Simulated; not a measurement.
# NaNiO₂: spin-wave dispersion

NaNiO₂ (space group C2/m, No. 12), with a = 5.330 Å, b = 2.860 Å, c = 5.590 Å and β = 110.5°. Magnons computed with PBEsol with a Hubbard term (U − J = 6.0 eV on Ni, a chosen value on which the result depends), from exchange couplings between the atomic moments.

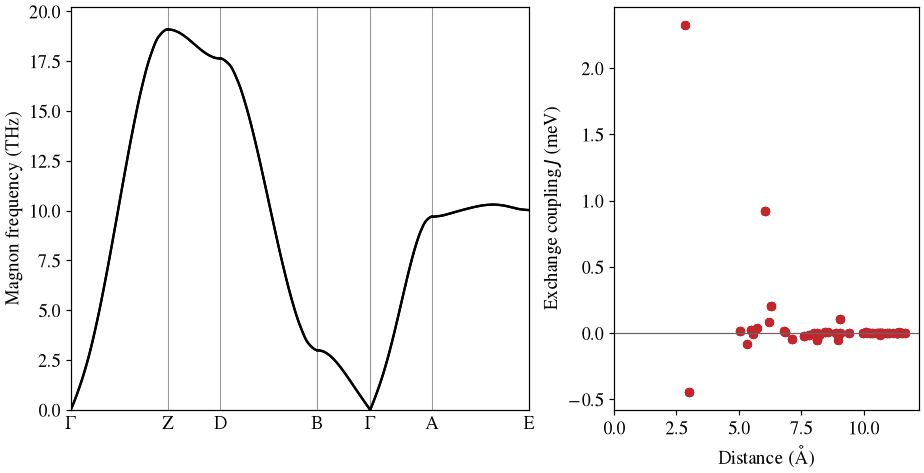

The order computed is antiferromagnetic, with moments of 1.13 μB on Ni. It is the lowest of the few orders that were tried for this material, which needn't be the order found in nature. Two branches, one for each magnetic atom of the cell and coinciding, reach up to 19.10 THz, at Z. From Γ towards Z the energy starts out roughly in proportion to the wavevector, as it should in an antiferromagnet. The right-hand panel shows the strongest couplings. The largest, 2.3 meV between Ni atoms 2.86 Å apart, favours parallel moments. Energies are minus the sum of J e·e′ over all pairs, each counted twice, with unit vectors e. The path runs in the Brillouin zone of the magnetic cell, which is smaller than that of the crystal. The calculation knows no magnetic anisotropy, which would open a small gap at Γ.

The run (SCF, exchange couplings and bands, from a saved state, PBEsol+U, spin-polarised, NaNiO2, 8 atoms, k-mesh 6×12×6, cutoff 420 eV) took 22 min on 4 threads of Arm Neoverse V1, shared host. The earlier runs whose files it reads are not counted.
